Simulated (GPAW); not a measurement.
# A GW chain in GPAW: GeAs (P-1)

Aim: the G0W0 gap of GeAs (P-1) on LDA, step by step.

Method: LDA and many-body steps on it, plane waves, in GPAW 26.7.0.

## 1. The starting structure

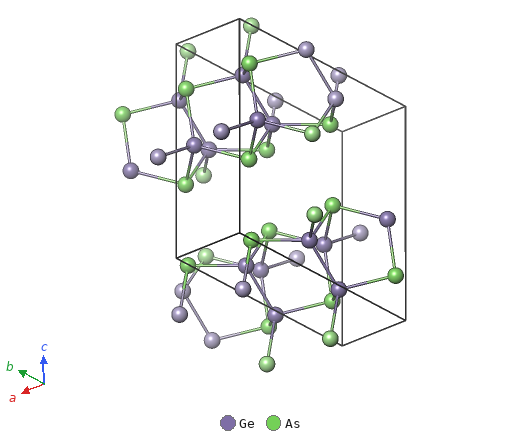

The starting structure, seen from a free direction (germanium purple, arsenic green). 2×1×1 cells are drawn. Some periodic images of atoms are drawn too.

As a file:

```cif
data_structure
_symmetry_space_group_name_H-M 'P-1'
_symmetry_Int_Tables_number 2
_cell_length_a 3.7876
_cell_length_b 8.4685
_cell_length_c 9.8231
_cell_angle_alpha 75.128
_cell_angle_beta 89.974
_cell_angle_gamma 77.118
_cell_volume 296.32
loop_
_atom_site_label
_atom_site_type_symbol
_atom_site_symmetry_multiplicity
_atom_site_Wyckoff_symbol
_atom_site_fract_x
_atom_site_fract_y
_atom_site_fract_z
_atom_site_occupancy
Ge1 Ge 2 i 0.26012 0.47968 0.20910 1
Ge2 Ge 2 i 0.36822 0.26157 0.08083 1
Ge3 Ge 2 i 0.93181 0.13502 0.40941 1
As1 As 2 i 0.66232 0.67574 0.17752 1
As2 As 2 i 0.96077 0.07493 0.17438 1
As3 As 2 i 0.34634 0.30657 0.45300 1
```

The cell and positions are those that the Materials Project relaxed with its own functionals (PBE, PBE+U or r2SCAN), kept fixed.

## 2. Ground state

This step: GPAW 26.7.0; DFT, LDA, plane waves, PAW.

The ground-state density comes first.

run.py

```python
import json
import numpy as np
from gpaw.mpi import world
from ase import Atoms
from gpaw import GPAW, PW, FermiDirac

atoms = Atoms(['Ge', 'Ge', 'Ge', 'Ge', 'Ge', 'Ge', 'As', 'As', 'As', 'As', 'As', 'As'],
    cell=[[3.7876454951, 0.0000000000, 0.0000000000],
      [1.8879958099, 8.2553302253, 0.0000000000],
      [0.0043951071, 2.5853590647, 9.4767203670]],
    scaled_positions=[[0.2601205800, 0.4796825300, 0.2091010500],
      [0.7398794200, 0.5203174700, 0.7908989500],
      [0.3682246700, 0.2615651100, 0.0808301800],
      [0.6317753300, 0.7384348900, 0.9191698200],
      [0.9318135800, 0.1350156200, 0.4094099100],
      [0.0681864200, 0.8649843800, 0.5905900900],
      [0.6623219300, 0.6757410200, 0.1775184300],
      [0.3376780700, 0.3242589800, 0.8224815700],
      [0.9607678900, 0.0749298800, 0.1743752100],
      [0.0392321100, 0.9250701200, 0.8256247900],
      [0.3463418400, 0.3065708000, 0.4530043400],
      [0.6536581600, 0.6934292000, 0.5469956600]],
    pbc=(True, True, True))
calc = GPAW(mode=PW(450),
    xc='LDA',
    kpts={'size': (6, 4, 4), 'gamma': True},
    occupations=FermiDirac(0.001),
    nbands=-12,
    convergence={'density': 1e-6, 'bands': -3},
    maxiter=100,
    txt='gs.txt')
atoms.calc = calc
res = {'energy': atoms.get_potential_energy()}
kpts = calc.get_ibz_k_points()
res['kpts'] = kpts
res['eigenvalues'] = [calc.get_eigenvalues(kpt=k) for k in range(len(kpts))]
res['n_electrons'] = calc.get_number_of_electrons()
calc.write('gs.gpw')

if world.rank == 0:
    with open('result.json', 'w') as f:
        json.dump(res, f, default=lambda x: x.tolist())
```

Run with:

```console
> mpirun -n 8 gpaw python run.py
```

Numbers of over 12 decimals in the logs are rounded to 6 here.

What it wrote:

```text
__  _  _
 | _ |_)|_||  |
 |__||  | ||/\| - 26.7.0

Input parameters:
  mode=PW(ecut=450.000000),
  convergence={'density': 1e-06, 'bands': -3},
  kpts=MonkhorstPack(size=(6, 4, 4), gamma=True),
  maxiter=100,
  nbands=-12,
  occupations=Occupations(name='fermi-dirac', width=0.001, fixmagmom=False),
  xc=XC(name='LDA')
  [... matrices ...]
Diagonalizing LCAO Hamiltonian
Converting LCAO to pw mode

             As Ge

               Ge
         As Ge

               As

         As

            Ge As
         Ge

        Ge As

Atoms  # Å, Bohr magnetons
|    | symbol |        x |        y |        z |    initial magnetic moments |
|  0 |     Ge | 1.891802 | 4.500539 | 1.981592 | ( 0.0000,  0.0000,  0.0000) |
|  1 |     Ge | 3.788234 | 6.340150 | 7.495128 | ( 0.0000,  0.0000,  0.0000) |
|  2 |     Ge | 1.888894 | 2.368281 | 0.766005 | ( 0.0000,  0.0000,  0.0000) |
|  3 |     Ge | 3.791143 | 8.472408 | 8.710715 | ( 0.0000,  0.0000,  0.0000) |
|  4 |     Ge | 3.786088 | 2.173070 | 3.879863 | ( 0.0000,  0.0000,  0.0000) |
|  5 |     Ge | 1.893949 | 8.667619 | 5.596857 | ( 0.0000,  0.0000,  0.0000) |
|  6 |     As | 3.785217 | 6.037414 | 1.682293 | ( 0.0000,  0.0000,  0.0000) |
|  7 |     As | 1.894819 | 4.803275 | 7.794428 | ( 0.0000,  0.0000,  0.0000) |
|  8 |     As | 3.781282 | 1.069393 | 1.652505 | ( 0.0000,  0.0000,  0.0000) |
|  9 |     As | 1.898755 | 9.771296 | 7.824215 | ( 0.0000,  0.0000,  0.0000) |
| 10 |     As | 1.892615 | 3.702022 | 4.292995 | ( 0.0000,  0.0000,  0.0000) |
| 11 |     As | 3.787421 | 7.138667 | 5.183725 | ( 0.0000,  0.0000,  0.0000) |

Unit cell  # Å
| periodic |        x |        y |        z |  lengths |    angles |
|      yes | 3.787645 | 0.000000 | 0.000000 | 3.787645 | 75.127521 |
|      yes | 1.887996 | 8.255330 | 0.000000 | 8.468471 | 89.974364 |
|      yes | 0.004395 | 2.585359 | 9.476720 | 9.823051 | 77.117986 |

Number of symmetries: 2
Symmetry operations  # r_c * U_cc + t_c -> r_c
|   | kind |            matrix            |
| 0 |  E   |  1, 0, 0,  0, 1, 0,  0, 0, 1 |
| 1 |  i   | -1, 0, 0,  0,-1, 0,  0, 0,-1 |

BZ-sampling:
  Number of BZ points: 96
  Number of IBZ points: 52

  Monkhorst-Pack size: [6, 4, 4]
  Monkhorst-Pack shift: [0.083333, 0.125, 0.125]

K-points  # in reciprocal-cell coordinates
|     |                                coordinates |     weight |
|   0 | (  0.00000000,   0.00000000,   0.00000000) | 0.01041667 |
|   1 | (  0.00000000,   0.00000000,   0.25000000) | 0.02083333 |
|   2 | (  0.00000000,   0.00000000,   0.50000000) | 0.01041667 |
|   3 | (  0.00000000,   0.25000000,  -0.25000000) | 0.02083333 |
|   4 | (  0.00000000,   0.25000000,   0.00000000) | 0.02083333 |
|   5 | (  0.00000000,   0.25000000,   0.25000000) | 0.02083333 |
|   6 | (  0.00000000,   0.25000000,   0.50000000) | 0.02083333 |
|   7 | (  0.00000000,   0.50000000,   0.00000000) | 0.01041667 |
|   8 | (  0.00000000,   0.50000000,   0.25000000) | 0.02083333 |
|   9 | (  0.00000000,   0.50000000,   0.50000000) | 0.01041667 |
| ... |                                            |            |
|  51 | (  0.50000000,   0.50000000,   0.50000000) | 0.01041667 |

Plane wave coefficients: 6470
Cutoff: 450.000000 eV

Spin-components: 1 (collinear spins)
Bands:           39
Projectors:      60
Spin-degeneracy: 2
Datatype:        complex128

  Storage: CPU
  Wave functions: 208_673_088 bytes (26_084_136 per core)
  Projectors: 165_868_352 bytes (20_733_544 per core)
  [... matrices ...]
Parallelization:
  kpt:    8
  domain: 1
  band:   1

Density:
  Valence electrons: 54.0
  Components: 1
  Grid points: [20 42 49]
  Charge: 0.0  # |e|

Potential:
  Grid points: [20 42 49]

species:
  Ge:
    name:    Germanium
    Z:       32.0
    valence: 4
    core:    28
    charge:  0.0  # [|e|]
    compensation charges:
      type: gauss
      rc: 0.32  # [Å]
      lmax: 2
    cutoffs:
      filter: 1.77  # [Å]
      core: 3.42  # [Å]
    projectors
    | kind |    occ | energy [eV] | rcut [Å] |
    |   4s |  2.000 |     -11.940 |    1.005 |
    |   4p |  2.000 |      -4.047 |    1.005 |
    |    s |        |      15.272 |    1.005 |
    |    p |        |      23.164 |    1.005 |
    |    d |        |       0.000 |    1.005 |

    Using partial waves for Ge as LCAO basis

  As:
    name:    Arsenic
    Z:       33.0
    valence: 5
    core:    28
    charge:  0.0  # [|e|]
    compensation charges:
      type: gauss
      rc: 0.33  # [Å]
      lmax: 2
    cutoffs:
      filter: 1.87  # [Å]
      core: 2.96  # [Å]
    projectors
    | kind |    occ | energy [eV] | rcut [Å] |
    |   4s |  2.000 |     -14.691 |    1.058 |
    |   4p |  3.000 |      -5.342 |    1.058 |
    |    s |        |      12.520 |    1.058 |
    |    p |        |      21.869 |    1.058 |
    |    d |        |       0.000 |    1.058 |

    Using partial waves for As as LCAO basis

Reference energy: -710626.353229  # eV

eigensolver:
  PPCG
  Converge bands: -3
  niter=2

density mixing:
  MSR1-Mixer
  Pratt-step length: 0.05
  Maximum mixing coefficient: 0.75
  Old densities: 10
  SVD Regularization: 0.005
  Good broyden scale: 1.0
  Trust region scale: 1.0
  Backstep threshold: 4.0
  History deletion threshold: 6.0
  Fourier metric: weight=20.0, sigma=0.015

occupation numbers:
  Fermi-Dirac:
    width: 0.0010  # eV

poisson solver:
  ecut: 3600.000000  # eV

xc functional:
  name: None

Initialization done in: 1.656 s

convergence criteria:
- Maximum integral of absolute [dens]ity change: 1e-06 electrons / valence electron
- Maximum [total energy] change in last 3 cyles: 0.0005 eV / valence electron
- Maximum integral of absolute [eigenst]ate change: 4e-08 eV^2 / valence electron
maximum number of iterations: 100

SCF iterations
|iter     |     time |      energy | eigst |  dens |
|iter:   1|  |  -63.937925 | -0.03 |       |
|iter:   2|  |  -63.913735 | -1.43 | -0.99 |
|iter:   3|  |  -64.575636 | -1.17 | -1.02 |
|iter:   4|  |  -63.884854 | -0.94 | -1.18 |
|iter:   5|  |  -63.472064 | -1.58 | -1.34 |
|iter:   6|  |  -63.457966 | -2.58 | -2.04 |
|iter:   7|  |  -63.453952c| -3.27 | -2.32 |
|iter:   8|  |  -63.453927c| -3.81 | -2.86 |
|iter:   9|  |  -63.453819c| -4.20 | -3.09 |
|iter:  10|  |  -63.453817c| -4.58 | -3.57 |
|iter:  11|  |  -63.453817c| -4.91 | -4.00 |
|iter:  12|  |  -63.453817c| -5.19 | -4.47 |
|iter:  13|  |  -63.453817c| -5.50 | -5.17 |
|iter:  14|  |  -63.453817c| -5.76 | -5.73 |
|iter:  15|  |  -63.453817c| -6.07 | -6.29c|
|iter:  16|  |  -63.453817c| -6.33 | -6.79c|
|iter:  17|  |  -63.453817c| -6.62 | -7.30c|
|iter:  18|  |  -63.453817c| -6.88 | -7.59c|
|iter:  19|  |  -63.453817c| -7.17 | -8.01c|
|iter:  20|  |  -63.453817c| -7.40c| -8.51c|

Converged in 20 steps
SCF loop duration: 56.466 s (2.823 s/step)
Energy contributions relative to reference atoms: (reference = -710626.353229)
  [... matrices ...]
Energy contributions:
  Kinetic:         128.023213
  Coulomb:        -121.472643
  Zero:             -0.012089
  External:          0.000000
  Xc:              -69.992298
  Entropy:          -0.000000
  Spinorbit:         0.000000
  ----------------------------
  Free energy:     -63.453817
  Extrapolated:    -63.453817

dipole moment: (0.001030, 0.001965, 0.001718)  # |e|*Ang

Fermi level: 4.918
Eigenvalues  # (at kpt = [0.000, 0.000, 0.000])
| band index |      eig [eV] | occ [0-2] |
|          0 |        -8.827 |     2.000 |
|        ... |               |           |
|         19 |         2.747 |     2.000 |
|         20 |         3.156 |     2.000 |
|         21 |         3.158 |     2.000 |
|         22 |         3.349 |     2.000 |
|         23 |         3.430 |     2.000 |
|         24 |         3.480 |     2.000 |
|         25 |         3.520 |     2.000 |
|         26 |         3.671 |     2.000 |
|         27 |         5.495 |     0.000 |
[...]
|         31 |         6.737 |     0.000 |
|         32 |         6.884 |     0.000 |
|         33 |         7.436 |     0.000 |
|         34 |         7.480 |     0.000 |
|        ... |               |           |
|         38 |         9.169 |     0.000 |

Gap: 0.438 eV
Transition (v -> c):
  (s=0, k=9, n=26, [0.00, 0.50, 0.50]) -> (s=0, k=9, n=27, [0.00, 0.50, 0.50])
No difference between direct/indirect transitions
# Writing to gs.gpw (mode='')
  [... matrices ...]
```

Wall time 60 s (8 MPI ranks of Arm Neoverse V2, shared host); peak memory 2.1 GiB; 7.9 min of CPU time.

Numbers from this step:

| Property | Result |
| --- | --- |
| total energy | -63.4538 eV |
| gap | 0.4377 eV |
| k of the valence top | 0, 0.5, 0.5 |
| k of the conduction bottom | 0, 0.5, 0.5 |
| least direct gap | 0.4377 eV |

The gap is direct, at (0.000, 0.500, 0.500).

## 3. Bands along the symmetry lines

The cheap functional maps the bands first; the places of the edges decide which points the dearer methods must see.

run.py

```python
import json
import numpy as np
from gpaw.mpi import world
from gpaw import GPAW

path = [[0.000000, 0.000000, 0.000000],
    [0.062500, 0.000000, 0.000000],
    [0.125000, 0.000000, 0.000000],
    [0.187500, 0.000000, 0.000000],
    [0.250000, 0.000000, 0.000000],
    [0.312500, 0.000000, 0.000000],
    [0.375000, 0.000000, 0.000000],
    [0.437500, 0.000000, 0.000000],
    [0.500000, 0.000000, 0.000000],
    [0.000000, 0.000000, 0.500000],
    [0.000000, 0.000000, 0.437500],
    [0.000000, 0.000000, 0.375000],
    [0.000000, 0.000000, 0.312500],
    [0.000000, 0.000000, 0.250000],
    [0.000000, 0.000000, 0.187500],
    [0.000000, 0.000000, 0.125000],
    [0.000000, 0.000000, 0.062500],
    [0.000000, 0.000000, 0.000000],
    [0.000000, -0.062500, 0.000000],
    [0.000000, -0.125000, 0.000000],
    [0.000000, -0.187500, 0.000000],
    [0.000000, -0.250000, 0.000000],
    [0.000000, -0.312500, 0.000000],
    [0.000000, -0.375000, 0.000000],
    [0.000000, -0.437500, 0.000000],
    [0.000000, -0.500000, 0.000000],
    [-0.500000, -0.500000, -0.500000],
    [-0.437500, -0.437500, -0.437500],
    [-0.375000, -0.375000, -0.375000],
    [-0.312500, -0.312500, -0.312500],
    [-0.250000, -0.250000, -0.250000],
    [-0.187500, -0.187500, -0.187500],
    [-0.125000, -0.125000, -0.125000],
    [-0.062500, -0.062500, -0.062500],
    [0.000000, 0.000000, 0.000000],
    [0.000000, -0.062500, -0.062500],
    [0.000000, -0.125000, -0.125000],
    [0.000000, -0.187500, -0.187500],
    [0.000000, -0.250000, -0.250000],
    [0.000000, -0.312500, -0.312500],
    [0.000000, -0.375000, -0.375000],
    [0.000000, -0.437500, -0.437500],
    [0.000000, -0.500000, -0.500000],
    [-0.500000, -0.500000, 0.000000],
    [-0.437500, -0.437500, 0.000000],
    [-0.375000, -0.375000, 0.000000],
    [-0.312500, -0.312500, 0.000000],
    [-0.250000, -0.250000, 0.000000],
    [-0.187500, -0.187500, 0.000000],
    [-0.125000, -0.125000, 0.000000],
    [-0.062500, -0.062500, 0.000000],
    [0.000000, 0.000000, 0.000000],
    [0.062500, 0.000000, -0.062500],
    [0.125000, 0.000000, -0.125000],
    [0.187500, 0.000000, -0.187500],
    [0.250000, 0.000000, -0.250000],
    [0.312500, 0.000000, -0.312500],
    [0.375000, 0.000000, -0.375000],
    [0.437500, 0.000000, -0.437500],
    [0.500000, 0.000000, -0.500000]]
calc = GPAW('gs.gpw').fixed_density(kpts=path,
    symmetry='off',
    nbands=37,
    convergence={'bands': 33},
    txt='bands.txt')
res = {}
kpts = calc.get_ibz_k_points()
res['kpts'] = kpts
res['eigenvalues'] = [calc.get_eigenvalues(kpt=k) for k in range(len(kpts))]
res['n_electrons'] = calc.get_number_of_electrons()

if world.rank == 0:
    with open('result.json', 'w') as f:
        json.dump(res, f, default=lambda x: x.tolist())
```

Run with:

```console
> mpirun -n 8 gpaw python run.py
```

What it wrote:

```text
Diagonalizing LCAO Hamiltonian
Converting LCAO to pw mode
convergence criteria:
- Maximum integral of absolute [eigenst]ate change: 4e-08 eV^2 / valence electron
maximum number of iterations: 100

SCF iterations
|iter     |     time |      energy | eigst |  dens |
|iter:   1|  |             | -0.19 |       |
|iter:   2|  |             | -1.63 |       |
|iter:   3|  |             | -2.62 |       |
[...]
|iter:  14|  |             | -6.98 |       |
|iter:  15|  |             | -7.22 |       |
|iter:  16|  |             | -7.53c|       |
SCF steps: 16
  __  _  _
 | _ |_)|_||  |
 |__||  | ||/\| - 26.7.0

Input parameters:
  mode=PW(ecut=450.000000),
  convergence={'bands': 33},
  gpts=array([20, 42, 49]),
  kpts=KPoints(kpts=array([[ 0.    ,  0.    ,  0.    ],
         [ 0.0625,  0.    ,  0.    ],
         [ 0.125 ,  0.    ,  0.    ],
         [ 0.1875,  0.    ,  0.    ],
         [ 0.25  ,  0.    ,  0.    ],
         [ 0.3125,  0.    ,  0.    ],
         [ 0.375 ,  0.    ,  0.    ],
         [ 0.4375,  0.    ,  0.    ],
[...]
[ 0.    ,  0.    ,  0.4375],
[...]
[ 0.    ,  0.    ,  0.3125],
[...]
[ 0.    ,  0.    ,  0.1875],
[...]
[ 0.    ,  0.    ,  0.0625],
[...]
[ 0.    , -0.0625,  0.    ],
[...]
[ 0.    , -0.1875,  0.    ],
[...]
[ 0.    , -0.3125,  0.    ],
[...]
[ 0.    , -0.4375,  0.    ],
[...]
[-0.5   , -0.5   , -0.5   ],
         [-0.4375, -0.4375, -0.4375],
         [-0.375 , -0.375 , -0.375 ],
         [-0.3125, -0.3125, -0.3125],
         [-0.25  , -0.25  , -0.25  ],
         [-0.1875, -0.1875, -0.1875],
[...]
[-0.0625, -0.0625, -0.0625],
[...]
[ 0.    , -0.0625, -0.0625],
[...]
[ 0.    , -0.1875, -0.1875],
[...]
[ 0.    , -0.3125, -0.3125],
[...]
[ 0.    , -0.4375, -0.4375],
[...]
[-0.4375, -0.4375,  0.    ],
[...]
[-0.3125, -0.3125,  0.    ],
         [-0.25  , -0.25  ,  0.    ],
         [-0.1875, -0.1875,  0.    ],
         [-0.125 , -0.125 ,  0.    ],
         [-0.0625, -0.0625,  0.    ],
[...]
[ 0.0625,  0.    , -0.0625],
[...]
[ 0.1875,  0.    , -0.1875],
         [ 0.25  ,  0.    , -0.25  ],
         [ 0.3125,  0.    , -0.3125],
         [ 0.375 ,  0.    , -0.375 ],
         [ 0.4375,  0.    , -0.4375],
         [ 0.5   ,  0.    , -0.5   ]])),
  maxiter=100,
  nbands=37,
  occupations=Occupations(name='fermi-dirac', width=0.001, fixmagmom=False),
  parallel={},
  symmetry=Symmetry(point_group=False, time_reversal=False),
  xc=XC(name='LDA')
```

It took 45 s on 8 MPI ranks; peak memory 2.3 GiB.

Numbers from this step:

```yaml
gap: 0.4377 eV
k_of_the_valence_top: 0, -0.5, -0.5
k_of_the_conduction_bottom: 0, -0.5, -0.5
least_direct_gap: 0.4377 eV
```

The gap is 0.438 eV, as in the run before at this level.

The electronic bands at the labelled points (eV, zero at the top of the highest filled band):

| point | band 24 | band 25 | band 26 | band 27 | band 28 | band 29 | band 30 | band 31 |
| --- | --- | --- | --- | --- | --- | --- | --- | --- |
| Γ | -1.27 | -1.22 | -1.18 | -1.03 | 0.79 | 1.20 | 1.78 | 1.84 |
| X | -2.11 | -2.11 | -1.99 | -1.70 | 0.95 | 1.30 | 1.61 | 1.80 |
| jump to Y | -1.12 | -1.09 | -0.80 | -0.72 | 1.08 | 1.15 | 1.24 | 1.62 |
| Γ | -1.27 | -1.22 | -1.18 | -1.03 | 0.79 | 1.20 | 1.78 | 1.84 |
| Z | -0.90 | -0.74 | -0.32 | -0.29 | 0.66 | 1.18 | 1.20 | 1.30 |
| jump to R2 | -2.08 | -1.83 | -1.03 | -0.95 | 0.70 | 0.84 | 0.98 | 1.87 |
| Γ | -1.27 | -1.22 | -1.18 | -1.03 | 0.79 | 1.20 | 1.78 | 1.84 |
| T2 | -1.04 | -0.96 | -0.41 | 0.00 | 0.44 | 0.72 | 1.05 | 1.07 |
| jump to U2 | -2.12 | -2.11 | -2.00 | -1.71 | 0.95 | 1.30 | 1.60 | 1.79 |
| Γ | -1.27 | -1.22 | -1.18 | -1.03 | 0.79 | 1.20 | 1.78 | 1.84 |
| V2 | -2.08 | -1.83 | -1.03 | -0.95 | 0.71 | 0.84 | 0.98 | 1.88 |

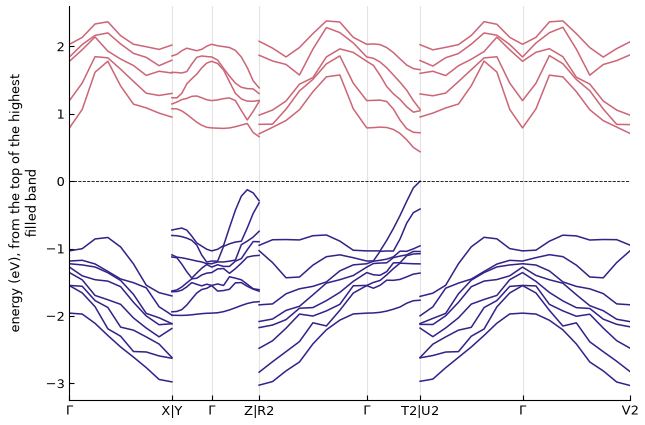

Electronic bands along the path; lines of filled and empty bands in two colours.

## 4. Empty states on the mesh, 4×2×2 mesh, 247 bands

The sums over transitions need many empty states on a uniform mesh; this step solves for them.

run.py

```python
import json
import numpy as np
from gpaw.mpi import world
from gpaw import GPAW

calc = GPAW('gs.gpw').fixed_density(kpts={'size': (4, 2, 2), 'gamma': True},
    nbands=288,
    convergence={'bands': 247},
    txt='nscf.txt')
calc.write('full.gpw', mode='all')
res = {}
kpts = calc.get_ibz_k_points()
res['kpts'] = kpts
res['eigenvalues'] = [calc.get_eigenvalues(kpt=k) for k in range(len(kpts))]
res['n_electrons'] = calc.get_number_of_electrons()

if world.rank == 0:
    with open('result.json', 'w') as f:
        json.dump(res, f, default=lambda x: x.tolist())
```

Run with:

```console
> mpirun -n 8 gpaw python run.py
```

What it wrote:

```text
Diagonalizing LCAO Hamiltonian
Converting LCAO to pw mode
convergence criteria:
- Maximum integral of absolute [eigenst]ate change: 4e-08 eV^2 / valence electron
maximum number of iterations: 100

SCF iterations
|iter     |     time |      energy | eigst |  dens |
|iter:   1|  |             | +4.01 |       |
|iter:   2|  |             | +2.81 |       |
|iter:   3|  |             | +1.68 |       |
[...]
|iter:  13|  |             | -6.64 |       |
|iter:  14|  |             | -7.03 |       |
|iter:  15|  |             | -7.50c|       |
SCF steps: 15
  __  _  _
 | _ |_)|_||  |
 |__||  | ||/\| - 26.7.0

Input parameters:
  mode=PW(ecut=450.000000),
  convergence={'bands': 247},
  gpts=array([20, 42, 49]),
  kpts=MonkhorstPack(size=(4, 2, 2), gamma=True),
  maxiter=100,
  nbands=288,
  occupations=Occupations(name='fermi-dirac', width=0.001, fixmagmom=False),
  parallel={},
  xc=XC(name='LDA')
# Writing to full.gpw (mode='all')
  [... matrices ...]

timing:  # [seconds]
  Total: 0.168  # ━━━━━━━━━━━━━━━━━━━━━━━━━━━━━━━━━━━━━━━━━━━━━━━━━━━━━━━━━━━
```

Run time: 1.8 min. Hardware: 8 MPI ranks; peak memory 2.3 GiB.

This step gave:

```yaml
gap: 0.4377 eV
k_of_the_valence_top: 0, 0.5, 0.5
k_of_the_conduction_bottom: 0, 0.5, 0.5
least_direct_gap: 0.4377 eV
k_points_computed: 12
lowest_point_of_the_top_converged_band_above_the_valence_top: 39.93 eV
```

On this mesh the gap is 0.438 eV.

[end of part 1 of 2]

[Paths, hosts, dates, memory and timing lines, banners, echoed tables and standing remarks are left out of the program output.]

[Logs are printed without paths, hosts, clocks, repeated set-up lines and the standing remarks that a program may print on its own settings, such as how far it seeks lower states.]

[Runs of the session that timed out or met a known fault of the program may be left out.]

[Hosts, paths, dates, database ids (printed as entryN), source tags and the programs' standing remarks are cut or masked in the printed files.]
